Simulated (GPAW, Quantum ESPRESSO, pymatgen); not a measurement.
# Silicon: a ladder of relaxations against experiment, part 2 of 2

A determination of Silicon (doi:10.1107/S0021889875010965, 1975; from the Crystallography Open Database) has the symmetry Fd-3m by its coordinates and, in the standard setting, a = 5.4309 Å, at 298.15 K. Of 3 other database entries left by a screen for date, conditions and known doubts (one for each paper, copies merged, outliers from papers on other subjects dropped), 3 agree within 0.3 % on the edges; their volumes differ by -0.2 to 0.0 %. An edge of 5.4313 Å at 300 K is reported in pmc:8086158. The database also has entries of this formula in Cmce, P6_3/mmc and Ia-3, which weren't examined. The calculations give a static lattice, without the thermal and zero-point expansion that the measured cell holds, so a cell somewhat smaller than measured can be the better one. How near does each level of theory come, and at what cost?

Plane-wave DFT relaxations.

So far, conv a (Å): step 2 (PBE, the base run (Quantum ESPRESSO, GBRV 1.5 ultrasoft)) 5.47; step 3 (PBEsol GBRV ultrasoft, pseudo files Si: si_pbesol_v1.uspp.F.UPF) 5.43; step 4 (LDA GBRV ultrasoft, pseudo files Si: si_lda_v1.uspp.F.UPF) 5.40; step 5 (rVV10 GBRV ultrasoft) 5.50.

## Step 6: rev-vdW-DF2

Level of this step: DFT, rev-vdW-DF2, plane waves, GBRV 1.5 ultrasoft potentials, scalar-relativistic, no spin, cell and ions relaxed at zero pressure, no thermal or zero-point expansion (Quantum ESPRESSO).

rev-vdW-DF2 pairs the second vdW-DF kernel with a softer exchange; it runs on the PBE potentials.

pw.in

```
&control
  calculation = 'vc-relax'
  pseudo_dir = './'
  outdir = './tmp'
  disk_io = 'none'
  tstress = .true.
  tprnfor = .true.
  forc_conv_thr = 3.89e-04
  etot_conv_thr = 1.0e-4
  nstep = 60
/
&system
  ibrav = 0
  nat = 2
  ntyp = 1
  ecutwfc = 40
  ecutrho = 240
  occupations = 'smearing'
  smearing = 'fd'
  degauss = 0.00367
  input_dft = 'vdw-df2-b86r'
/
&electrons
  conv_thr = 1.0e-08
  mixing_beta = 0.4
  electron_maxstep = 120
/
&ions
/
&cell
  press_conv_thr = 0.15
/
ATOMIC_SPECIES
  Si 28.085 si_pbe_v1.uspp.F.UPF
CELL_PARAMETERS angstrom
  0.00000000 2.71547050 2.71547050
  2.71547050 0.00000000 2.71547050
  2.71547050 2.71547050 0.00000000
ATOMIC_POSITIONS crystal
  Si 0.00000000 0.00000000 0.00000000
  Si 0.25000000 0.25000000 0.25000000
K_POINTS automatic
  11 11 11 0 0 0
```

Run with:

```console
> OMP_NUM_THREADS=1 mpirun -n 4 pw.x -nk 4 -in pw.in > pw.x.log
```

Output:

```text
[banner, memory and clock lines left out]
Program PWSCF v.7.5 starts

          URL

     IMPORTANT: XC functional enforced from input :
     Exchange-correlation= VDW-DF2-B86R
                           (   1   4  26   0   2   0   0)
     Any further DFT definition will be discarded
     Please, verify this is what you really want

     Message from routine setup:
     using ibrav=0 with symmetry is DISCOURAGED, use correct ibrav instead

[...]
0.00000000   0.00000000   0.00000002            0.00        0.00        0.00

     Message from routine punch:
     Nothing written, as per user request (disk_io='none')

     [... timings left out ...]
Note: The following floating-point exceptions are signalling: IEEE_UNDERFLOW_FLAG
Note: The following floating-point exceptions are signalling: IEEE_UNDERFLOW_FLAG
Note: The following floating-point exceptions are signalling: IEEE_UNDERFLOW_FLAG
Note: The following floating-point exceptions are signalling: IEEE_UNDERFLOW_FLAG
[key lines of the parts left out:]
!    total energy              =     -19.24889741 Ry
the Fermi energy is     6.2866 ev
convergence has been achieved in   7 iterations
```

The job ended after 25 s (4 MPI ranks of Arm Neoverse V2, shared host; peak memory 0.3 GiB).

Conventional cell: a = 5.4610 Å (+0.55 %); volume 20.358 Å³ an atom.

rev-vdW-DF2: volume error +1.7 %, against +2.0 % for PBE; the edges move by 0.12 % at most.

## Step 7: PBE (QE, PseudoDojo)

Quantum ESPRESSO runs PBE again with another set of potentials, PseudoDojo 0.4.1 norm-conserving, and a cutoff of 1143 eV that wasn't tested.

Edit pw.in of step 6 so:

```diff
@@ -15,4 +15,4 @@
   ntyp = 1
-  ecutwfc = 40
-  ecutrho = 240
+  ecutwfc = 84
+  ecutrho = 336
   occupations = 'smearing'
@@ -20,3 +20,2 @@
   degauss = 0.00367
-  input_dft = 'vdw-df2-b86r'
 /
@@ -33,3 +32,3 @@
 ATOMIC_SPECIES
-  Si 28.085 si_pbe_v1.uspp.F.UPF
+  Si 28.085 Si.upf
 CELL_PARAMETERS angstrom
```

Output:

```text
[banner, memory and clock lines left out]
Program PWSCF v.7.5 starts

          URL

     Message from routine setup:
     using ibrav=0 with symmetry is DISCOURAGED, use correct ibrav instead

     G-vector sticks info

     bravais-lattice index     =            0
     lattice parameter (alat)  =       7.2570  a.u.
     unit-cell volume          =     270.2476 (a.u.)^3
     number of atoms/cell      =            2
[...]
Total force =     0.000000     Total SCF correction =     0.000000

     Computing stress (Cartesian axis) and pressure

          total   stress  (Ry/bohr**3)                   (kbar)     P=        0.01
[...]
-0.00000000   0.00000008   0.00000000           -0.00        0.01        0.00
   0.00000000   0.00000000   0.00000008            0.00        0.00        0.01

     Message from routine punch:
     Nothing written, as per user request (disk_io='none')

     [... timings left out ...]
[key lines of the parts left out:]
!    total energy              =     -16.92527013 Ry
the Fermi energy is     6.3086 ev
convergence has been achieved in   9 iterations
```

It took 25 s on 4 MPI ranks; peak memory 0.3 GiB.

Conventional cell: a = 5.4688 Å (+0.70 %); volume 20.445 Å³ an atom.

PBE (QE, PseudoDojo): volume error +2.1 %, against +2.0 % for PBE; the edges move by 0.02 % at most.

## Step 8: PBE-D3(BJ)

Semilocal functionals miss long-range dispersion, so an attractive term is added, which should shrink the cell.

Edit pw.in of step 7 so:

```diff
@@ -15,4 +15,4 @@
   ntyp = 1
-  ecutwfc = 84
-  ecutrho = 336
+  ecutwfc = 40
+  ecutrho = 240
   occupations = 'smearing'
@@ -20,2 +20,5 @@
   degauss = 0.00367
+  vdw_corr = 'dft-d3'
+  dftd3_version = 4
+  dftd3_threebody = .false.
 /
@@ -32,3 +35,3 @@
 ATOMIC_SPECIES
-  Si 28.085 Si.upf
+  Si 28.085 si_pbe_v1.uspp.F.UPF
 CELL_PARAMETERS angstrom
```

Output:

```text
[banner, memory and clock lines left out]
Program PWSCF v.7.5 starts

          URL

     Message from routine setup:
     using ibrav=0 with symmetry is DISCOURAGED, use correct ibrav instead

     G-vector sticks info

     bravais-lattice index     =            0
     lattice parameter (alat)  =       7.2570  a.u.
     unit-cell volume          =     270.2476 (a.u.)^3
     number of atoms/cell      =            2
[...]
Total force =     0.000000     Total SCF correction =     0.000000

     Computing stress (Cartesian axis) and pressure

          total   stress  (Ry/bohr**3)                   (kbar)     P=        0.04
[...]
0.00000000   0.00000025   0.00000000            0.00        0.04        0.00
   0.00000000   0.00000000   0.00000025            0.00        0.00        0.04

     Message from routine punch:
     Nothing written, as per user request (disk_io='none')

     [... timings left out ...]
[key lines of the parts left out:]
!    total energy              =     -19.23931753 Ry
the Fermi energy is     6.5376 ev
convergence has been achieved in   8 iterations
```

Run time: 6.7 s. Hardware: 4 MPI ranks; peak memory 0.3 GiB; 26 s of CPU time.

Conventional cell: a = 5.4187 Å (-0.22 %); volume 19.888 Å³ an atom.

PBE-D3(BJ): volume error -0.7 %, against +2.0 % for PBE; the edges move by 0.90 % at most.

## Step 9: Side by side

```tsv
run	Δa (%)	ΔV (%)	wall time
PBE	+0.68	+2.0	8.1 s
PBEsol	+0.02	+0.1	6.3 s
LDA	-0.56	-1.7	7.5 s
rVV10	+1.21	+3.7	14 s
rev-vdW-DF2	+0.55	+1.7	25 s
PBE (QE, PseudoDojo)	+0.70	+2.1	25 s
PBE-D3(BJ)	-0.22	-0.7	6.7 s
```

Quantum ESPRESSO times are on 4 MPI ranks of Arm Neoverse V2, shared host.

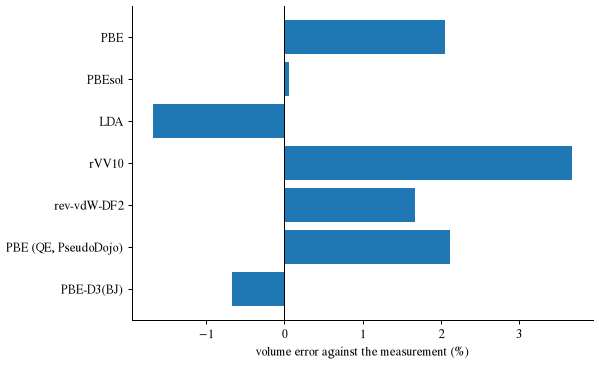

Volume error of each run; bars to the left are cells smaller than measured.

## Step 10: What came out

* measured volume: 20.023 Å³ an atom
* range over the levels shown, base settings: -1.7 to +3.7 %
* a, PBEsol: 5.4320 Å (measured 5.4309 Å)

**Reading.** Among the levels shown here at base settings, second runs of a level in another program or with other potentials apart, nearest the measured volume is PBEsol (+0.1 %) and furthest rVV10 (+3.7 %). Thermal and zero-point motion add to the measured volume, from a few tenths of a percent in stiff or open networks to a few percent in soft salts, soft metals and crystals of the lightest elements, and a static lattice lacks it, so the fair target lies somewhat below the measured value, by an amount that wasn't calculated. The other entries differ from the reference by up to 0.2 % in volume. The order among levels that lie close together is therefore not settled, and convergence was looked at for the base level at most. LDA and PBE bracket the measured volume, as they mostly do. Dispersion changes the volume by -2.7 points in PBE-D3(BJ). PBE (QE, PseudoDojo) lands +0.1 points from the PBE run with GBRV potentials; its own cutoff and mesh weren't tested. Among the Quantum ESPRESSO levels shown, wall times run from 6.3 s (PBEsol) to 25 s (rev-vdW-DF2); they depend on the number of relaxation steps and on a shared host as well as on the functional. The series held 12 more runs that this account leaves out, of which 2 used unsound settings on purpose. Further levels at base settings are among them, so «nearest», «furthest» and the ranges hold for the levels shown alone.

[Logs are printed without paths, hosts, clocks, repeated set-up lines and the standing remarks that a program may print on its own settings, such as how far it seeks lower states.]

[Hosts, paths, dates, database ids (printed as entryN), source tags and the programs' standing remarks are cut or masked in the printed files.]

[Quantum ESPRESSO's closing line is left out.]
